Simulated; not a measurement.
# How the atoms of Mg₂Sn vibrate

Mg₂Sn (space group Fm3̄m, No. 225). Drawn are two of the zone-centre modes. The arrows give direction and relative size of each atom's displacement. Modes computed with PBE by linear response, at the computed lattice constants.

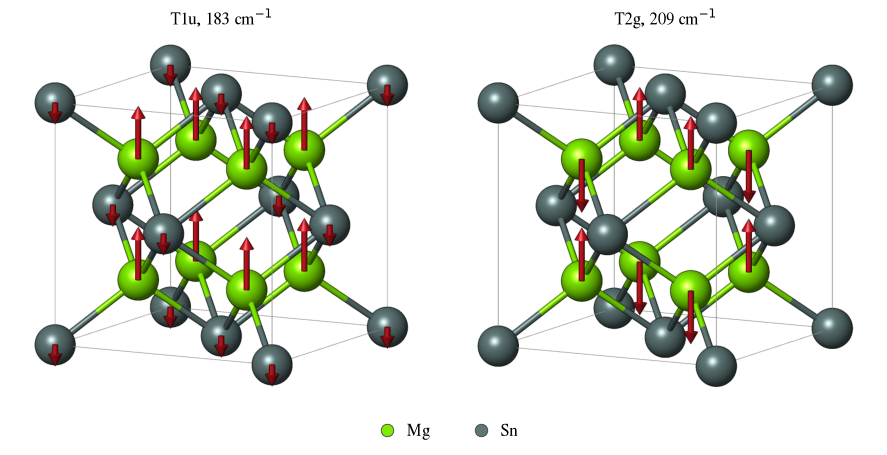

- The T1u mode at 183 cm⁻¹ is threefold, so the motion can also point elsewhere; in it Mg has 71 % of the kinetic energy.
- The T2g mode at 209 cm⁻¹ is threefold, so the motion can also point elsewhere; in it the Sn atom stays at rest and the Mg atoms move.

Cost of the run (DFPT phonons, PBE, Mg2Sn, 3 atoms, k-mesh 14×14×14, cutoff 420 eV): 15 s of wall time on 8 threads of AMD EPYC 7B13 (Zen 3), shared host.
